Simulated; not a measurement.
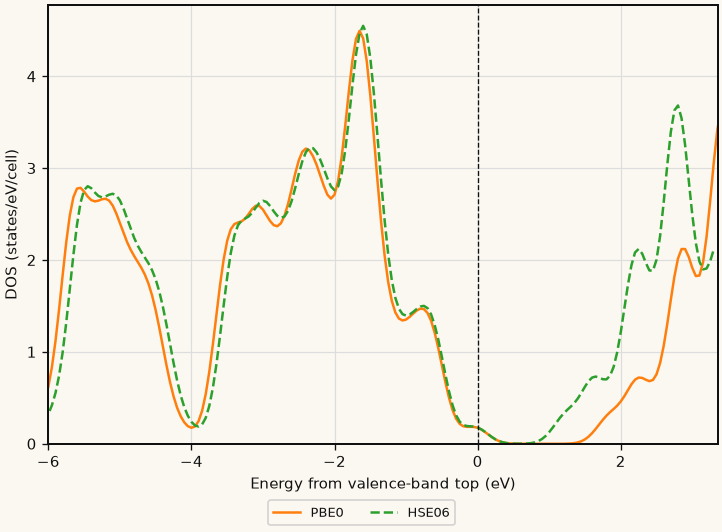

Total densities of states of SrZn₂As₂, space group P-3m1, 5 atoms in the cell, by two methods on the same cell. The curves are built from the levels of the k mesh with Gaussians 0.4 eV wide, which also blur the band edges. Each is counted from its own valence-band top.

Question: What changes from one method to the other?

Answer: PBE0 gives a gap of 1.75 eV and HSE06 gives a gap of 1.15 eV.

Settings. PBE0: DFT, PBE0, plane waves, PAW, no spin polarisation, 6×6×2 k mesh, 420 eV cutoff. HSE06: DFT, HSE06, plane waves, PAW, no spin polarisation, 6×6×2 k mesh, 420 eV cutoff.

Run times: of two timed runs behind this (inputs of 5 atoms), the shorter took 69 s of wall time and the longer 71 s, on 4 threads of Arm Neoverse V2. The hosts were shared with other jobs. The program was a development build.
